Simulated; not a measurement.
# Run report: BH₃S₂, nudged elastic band

BH₃S₂, computed with RKS PBE0-D4/def2-SVP.

Figures and captions count atoms from 1; the log counts them from 0 in places.

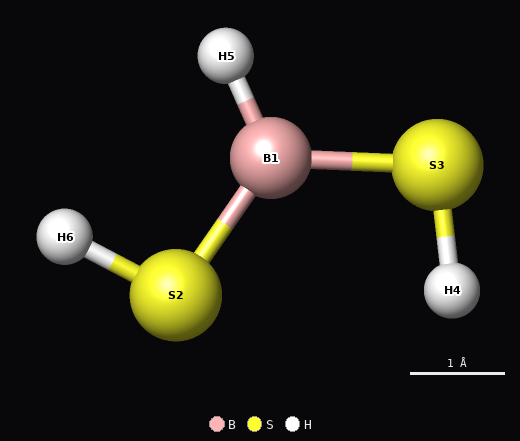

**Figure 1.** The structure as given in the input (ball-and-stick view, seen on its broad side; atoms are numbered from 1 in the order of the input). Bond lengths as drawn: B–H 1.19 Å, B–S 1.78 to 1.79 Å and H–S 1.34 to 1.35 Å.

**Input**
```yaml
crystal:
  periodic: [false, false, false]
  atoms:
    - {symbol: B, position_ang: [-0.402669, -0.017985, -0.202415]}
    - {symbol: S, position_ang: [0.598867, -0.669210, 1.126001]}
    - {symbol: S, position_ang: [0.198329, 1.220239, -1.336613]}
    - {symbol: H, position_ang: [1.437188, 1.378378, -0.835939]}
    - {symbol: H, position_ang: [-1.518255, -0.393574, -0.376738]}
    - {symbol: H, position_ang: [-0.313460, -1.517849, 1.625604]}
basis:
  gaussian: {orbitals: def2-SVP}
hamiltonian: {xc: pbe0, dispersion: d4}
neb:
  images: 5
  climbing: true
  max_iterations: 40
  initial_path: idpp
  final_atoms:
    - {symbol: B, position_ang: [-1.095474, 0.374909, -1.077912]}
    - {symbol: S, position_ang: [0.953337, -1.118242, 1.194755]}
    - {symbol: S, position_ang: [-0.551913, 1.882612, -1.094669]}
    - {symbol: H, position_ang: [1.729879, -0.441384, 0.335181]}
    - {symbol: H, position_ang: [-1.533211, -0.713711, -1.105433]}
    - {symbol: H, position_ang: [0.497382, 0.015814, 1.747979]}
```

Run on 2 threads of Arm Neoverse N1, 23 GiB of memory available, shared host.

Run as:
```bash
dft run in.yaml --threads 2 --pin off --events-out ev --progress --plain --max-ram 4352MiB
```

**Log**
```
Functional definition: PBE0
  name "PBE0"
  cite "Adamo & Barone, J. Chem. Phys. 110, 6158 (1999) doi:10.1063/1.478522"
  cite "Perdew, Burke & Ernzerhof, Phys. Rev. Lett. 77, 3865 (1996) doi:10.1103/PhysRevLett.77.3865"
  parent pbe
  parameter a = 0.25
  parameter kappa = 0.804
  parameter beta = 0.06672455060314922
  exchange = (1 - a)*pbe_x(kappa = kappa, mu = beta*pi^2/3) + a*exact_x
  correlation = pbe_c(beta = beta)
672 factors; integrals over basis functions are off by at most 3.0e-4 eV
mean field evaluation 1: about -22380.6298 eV, gradient 1.6e1 eV
mean field evaluation 2: about -22380.5457 eV, gradient 1.7e1 eV
mean field evaluation 4: about -22381.5301 eV, gradient 4.9e-1 eV
mean field evaluation 8: about -22381.5584 eV, gradient 2.9e-2 eV
mean field evaluation 16: about -22381.5584 eV, gradient 2.8e-5 eV
mean field -22381.55842141 eV, -822.5071012218 hartree, gradient 2.8e-5 eV, S^2 0.000000; 0 other end points of the search recorded, 0 dependent functions left out
the calculation of the forces begins
reference -22381.55844204 eV, -822.5071019796 hartree; 20, 20 occupied and 45, 45 virtual orbitals, 672 factors
676 factors; integrals over basis functions are off by at most 8.5e-4 eV
mean field -22380.07466169 eV, -822.4525740576 hartree, gradient 4.4e-5 eV, S^2 0.000000; 0 other end points of the search recorded, 0 dependent functions left out
[... from here on the field's lines of each further geometry are left out, up to the last ...]
WARN: NEB end point (image 0): max|allowed force component| = 3.070e-1 eV/Å (the criterion of neb.relax_end_points is 1.000e-2). That is over neb.f_tol: it is no minimum, so the barrier can be far off. Relax it first
WARN: NEB end point (image 6): max|allowed force component| = 3.727e-1 eV/Å (the criterion of neb.relax_end_points is 1.000e-2). That is over neb.f_tol: it is no minimum, so the barrier can be far off. Relax it first
NEB iter   1: max|band force component| = 2.729e0 eV/Å  barrier→ = 5.0801 eV  barrier← = 3.5862 eV  Δτ_max = 0.2000 Å  (186 SCF iters)
NEB iter   2: max|band force component| = 2.650e0 eV/Å  barrier→ = 3.8867 eV  barrier← = 2.3927 eV  Δτ_max = 0.2000 Å  (154 SCF iters)
NEB iter   3: max|band force component| = 1.980e0 eV/Å  barrier→ = 2.8760 eV  barrier← = 1.3821 eV  Δτ_max = 0.2000 Å  (147 SCF iters)
NEB iter   4: max|band force component| = 1.677e0 eV/Å  barrier→ = 2.1637 eV  barrier← = 0.6698 eV  Δτ_max = 0.1941 Å  (147 SCF iters)
NEB iter   5: max|band force component| = 1.637e0 eV/Å  barrier→ = 1.9443 eV  barrier← = 0.4504 eV  Δτ_max = 0.1748 Å  (144 SCF iters)
NEB iter   6: max|band force component| = 1.290e0 eV/Å  barrier→ = 1.9221 eV  barrier← = 0.4281 eV  Δτ_max = 0.1919 Å  (145 SCF iters)
NEB iter   7: max|band force component| = 7.572e-1 eV/Å  barrier→ = 1.9140 eV  barrier← = 0.4201 eV  Δτ_max = 0.1960 Å  (151 SCF iters)
NEB iter   8: max|band force component| = 5.176e-1 eV/Å  barrier→ = 1.9137 eV  barrier← = 0.4198 eV  Δτ_max = 0.2000 Å  (147 SCF iters)
NEB iter   9: max|band force component| = 1.140e0 eV/Å  barrier→ = 1.8461 eV  barrier← = 0.3522 eV  Δτ_max = 0.1005 Å  (148 SCF iters)
NEB iter  10: max|band force component| = 1.566e0 eV/Å  barrier→ = 1.7284 eV  barrier← = 0.2344 eV  Δτ_max = 0.0502 Å  (146 SCF iters)
NEB iter  11: max|band force component| = 1.224e0 eV/Å  barrier→ = 1.7330 eV  barrier← = 0.2391 eV  Δτ_max = 0.0500 Å  (147 SCF iters)
NEB iter  12: max|band force component| = 9.354e-1 eV/Å  barrier→ = 1.7403 eV  barrier← = 0.2464 eV  Δτ_max = 0.0992 Å  (146 SCF iters)
NEB iter  13: max|band force component| = 5.548e-1 eV/Å  barrier→ = 1.7393 eV  barrier← = 0.2454 eV  Δτ_max = 0.0999 Å  (145 SCF iters)
NEB iter  14: max|band force component| = 5.009e-1 eV/Å  barrier→ = 1.7664 eV  barrier← = 0.2725 eV  CI = image 4  Δτ_max = 0.0990 Å  (145 SCF iters)
NEB iter  15: max|band force component| = 1.402e0 eV/Å  barrier→ = 1.9419 eV  barrier← = 0.4480 eV  CI = image 4  Δτ_max = 0.0500 Å  (146 SCF iters)
NEB iter  16: max|band force component| = 1.680e0 eV/Å  barrier→ = 2.0297 eV  barrier← = 0.5357 eV  CI = image 4  Δτ_max = 0.1002 Å  (148 SCF iters)
NEB iter  17: max|band force component| = 1.858e0 eV/Å  barrier→ = 2.1660 eV  barrier← = 0.6721 eV  CI = image 4  Δτ_max = 0.1995 Å  (145 SCF iters)
NEB iter  18: max|band force component| = 2.055e0 eV/Å  barrier→ = 2.3198 eV  barrier← = 0.8258 eV  CI = image 4  Δτ_max = 0.1974 Å  (139 SCF iters)
NEB iter  19: max|band force component| = 2.107e0 eV/Å  barrier→ = 2.4135 eV  barrier← = 0.9196 eV  CI = image 4  Δτ_max = 0.1960 Å  (138 SCF iters)
NEB iter  20: max|band force component| = 2.076e0 eV/Å  barrier→ = 2.4802 eV  barrier← = 0.9863 eV  CI = image 4  Δτ_max = 0.2000 Å  (142 SCF iters)
NEB iter  21: max|band force component| = 1.964e0 eV/Å  barrier→ = 2.3742 eV  barrier← = 0.8803 eV  CI = image 4  Δτ_max = 0.2000 Å  (140 SCF iters)
NEB iter  22: max|band force component| = 2.134e0 eV/Å  barrier→ = 2.0162 eV  barrier← = 0.5223 eV  CI = image 4  Δτ_max = 0.2000 Å  (145 SCF iters)
NEB iter  23: max|band force component| = 1.192e0 eV/Å  barrier→ = 1.7818 eV  barrier← = 0.2879 eV  CI = image 4  Δτ_max = 0.2000 Å  (144 SCF iters)
NEB iter  24: max|band force component| = 9.582e-1 eV/Å  barrier→ = 1.9763 eV  barrier← = 0.4824 eV  CI = image 4  Δτ_max = 0.1299 Å  (149 SCF iters)
NEB iter  25: max|band force component| = 5.383e-1 eV/Å  barrier→ = 1.9271 eV  barrier← = 0.4331 eV  CI = image 4  Δτ_max = 0.0455 Å  (148 SCF iters)
NEB iter  26: max|band force component| = 1.141e-1 eV/Å  barrier→ = 1.9146 eV  barrier← = 0.4206 eV  CI = image 4  Δτ_max = 0.0206 Å  (123 SCF iters)
NEB iter  27: max|band force component| = 9.832e-2 eV/Å  barrier→ = 1.9140 eV  barrier← = 0.4200 eV  CI = image 4  Δτ_max = 0.0208 Å  (142 SCF iters)
the calculation of the forces begins
reference -22381.22224922 eV, -822.4947471215 hartree; 20, 20 occupied and 45, 45 virtual orbitals, 672 factors
these checks for a lower state are left out or cut short: stability, starts, cluster_reference, orbital_swaps, neighbouring_geometries, increment
674 factors; integrals over basis functions are off by at most 9.5e-4 eV
mean field -22379.64498940 eV, -822.4367838923 hartree, gradient 2.3e-6 eV, S^2 0.000000; 0 other end points of the search recorded, 0 dependent functions left out
the calculation of the forces begins
reference -22379.64500913 eV, -822.4367846171 hartree; 20, 20 occupied and 45, 45 virtual orbitals, 674 factors
NEB iter  28: max|band force component| = 3.330e-2 eV/Å  barrier→ = 1.9139 eV  barrier← = 0.4199 eV  CI = image 4  Δτ_max = 0.0000 Å  (1388 SCF iters)
```

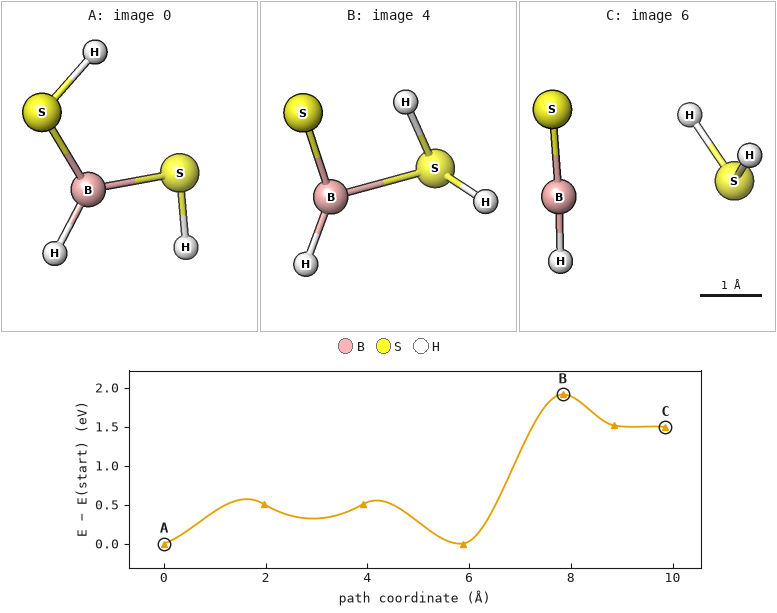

**Figure 2.** Images of the last band (counted from 0; ball-and-stick, seen at a tilt) above the energy along the path; the line is a cubic interpolation that uses the forces. The highest image is number 4, 1.914 eV above the start and 0.420 eV above the end (the climbing image); the end lies 1.494 eV above the start. The path is 9.86 Å long. The band converged in 28 iterations. The end points carry forces over 0.1 eV/Å, so they aren't fully relaxed minima and the barriers are approximate.

```
Total energy: -22379.74875372 eV, -822.4405971606 hartree
Atom 0 at    -0.593440    -0.081987    -0.619305 Å, force     0.002946     0.032271     0.003632 eV/Å
Atom 1 at     1.010230    -0.683684     0.448464 Å, force     0.002550    -0.022365     0.004758 eV/Å
Atom 2 at    -0.433694     1.607904    -0.813614 Å, force    -0.007299    -0.031763     0.001078 eV/Å
Atom 3 at     0.972219     0.789240     0.257863 Å, force    -0.001745     0.015923    -0.005554 eV/Å
Atom 4 at    -1.359381    -0.954519    -0.932976 Å, force     0.003585     0.004767    -0.003516 eV/Å
Atom 5 at     0.404066    -0.676955     1.659467 Å, force    -0.000037     0.001167    -0.000399 eV/Å
Dipole moment:     0.291269    -0.468869     0.534145 e Å
```

**The last band as extended XYZ (Å, eV, eV/Å)**
```
6
Properties=species:S:1:pos:R:3:forces:R:3 image=0 energy=-22381.66259
B    -0.4027   -0.0180   -0.2024    0.2084   0.0763   0.0255
S     0.5989   -0.6692    1.1260    0.2035   0.0798   0.0185
S     0.1983    1.2202   -1.3366   -0.1622   0.0452  -0.1438
H     1.4372    1.3784   -0.8359    0.1905   0.0245   0.0767
H    -1.5183   -0.3936   -0.3767   -0.3070  -0.0960  -0.0567
H    -0.3135   -1.5178    1.6256   -0.1332  -0.1297   0.0798
6
Properties=species:S:1:pos:R:3:forces:R:3 image=1 energy=-22381.15310
B    -0.5159   -0.2828   -0.3917    0.0052   0.0099  -0.0028
S     0.3659   -1.3168    0.8164   -0.3964   0.2949   0.3218
S    -0.0738    1.4599   -0.6302    0.3584  -0.2764  -0.2979
H     1.2605    1.1954   -0.4840   -0.4247   0.3179   0.3441
H    -1.4103   -0.7571   -1.0439    0.0010  -0.0025  -0.0032
H     0.3737   -0.2985    1.7333    0.4565  -0.3438  -0.3619
6
Properties=species:S:1:pos:R:3:forces:R:3 image=2 energy=-22381.15513
B    -0.4880   -0.3076   -0.4074    0.0083  -0.0096   0.0059
S    -0.2006   -0.9283    1.2790    0.4222  -0.2357  -0.3309
S     0.4318    1.1141   -1.0533   -0.3928   0.2234   0.2931
H     0.3999    1.7542    0.1551    0.4601  -0.2568  -0.3407
H    -1.2977   -0.8508   -1.1143   -0.0069   0.0013   0.0060
H     1.1546   -0.7816    1.1407   -0.4909   0.2775   0.3667
6
Properties=species:S:1:pos:R:3:forces:R:3 image=3 energy=-22381.66119
B    -0.3808   -0.1179   -0.2522    0.0030   0.0112   0.0410
S     0.7557   -0.5858    1.0520   -0.0164  -0.0078   0.0440
S    -0.1296    1.3822   -1.1908    0.0389  -0.0263  -0.0116
H     0.9999    1.7888   -0.5641   -0.0211   0.0586  -0.0518
H    -1.3406   -0.7876   -0.5296   -0.0089   0.0164   0.0045
H     0.0954   -1.6797    1.4846    0.0045  -0.0521  -0.0261
6
Properties=species:S:1:pos:R:3:forces:R:3 image=4 energy=-22379.74873
B    -0.5934   -0.0820   -0.6193    0.0029   0.0323   0.0036
S     1.0102   -0.6837    0.4485    0.0026  -0.0224   0.0048
S    -0.4337    1.6079   -0.8136   -0.0073  -0.0318   0.0011
H     0.9722    0.7892    0.2579   -0.0017   0.0159  -0.0056
H    -1.3594   -0.9545   -0.9330    0.0036   0.0048  -0.0035
H     0.4041   -0.6770    1.6595    0.0000   0.0012  -0.0004
6
Properties=species:S:1:pos:R:3:forces:R:3 image=5 energy=-22380.14673
B    -1.0439    0.1315   -0.9342   -0.0656   0.0279  -0.0456
S     1.3750   -0.7503    0.6655    0.0471  -0.0166   0.0391
S    -0.9277    1.7426   -0.8993   -0.0594   0.0272  -0.0274
H     1.3342    0.5875    0.4871    0.0638  -0.0410   0.0309
H    -1.2769   -1.0283   -1.0423    0.0029  -0.0054  -0.0130
H     0.5393   -0.6829    1.7231    0.0111   0.0078   0.0160
6
Properties=species:S:1:pos:R:3:forces:R:3 image=6 energy=-22380.16866
B    -1.2332    0.1629   -0.9773    0.0487   0.0299   0.0484
S     1.3966   -0.9072    0.9019    0.0378  -0.2732  -0.0461
S    -1.3130    1.7197   -0.6047   -0.0199   0.3269   0.0759
H     1.7867    0.2029    0.2573    0.0618   0.1753  -0.0910
H    -1.2202   -0.9694   -1.2858   -0.0102  -0.3727  -0.1133
H     0.5832   -0.2089    1.7086   -0.1182   0.1137   0.1261
```

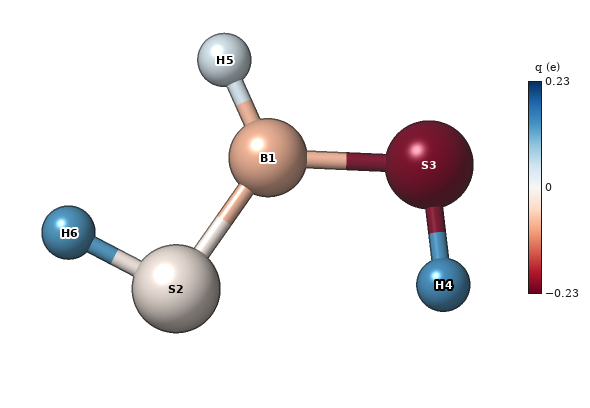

**Figure 3.** Mulliken charges, as the colour of each atom (ball-and-stick view, seen on its broad side; atoms are numbered from 1 in the order of the input). By element: B −0.08, S −0.22 to −0.02 and H +0.04 to +0.14 e.

**Key numbers**

| quantity | value |
| --- | --- |
| outcome | converged |
| highest image above the start | 1.914 eV |
| highest image above the end | 0.420 eV |
| dipole moment (one image of the band) | 3.69 D |
| wall time | 4.5 min (CPU time 8.5 min) |
| peak memory | 0.36 GiB |
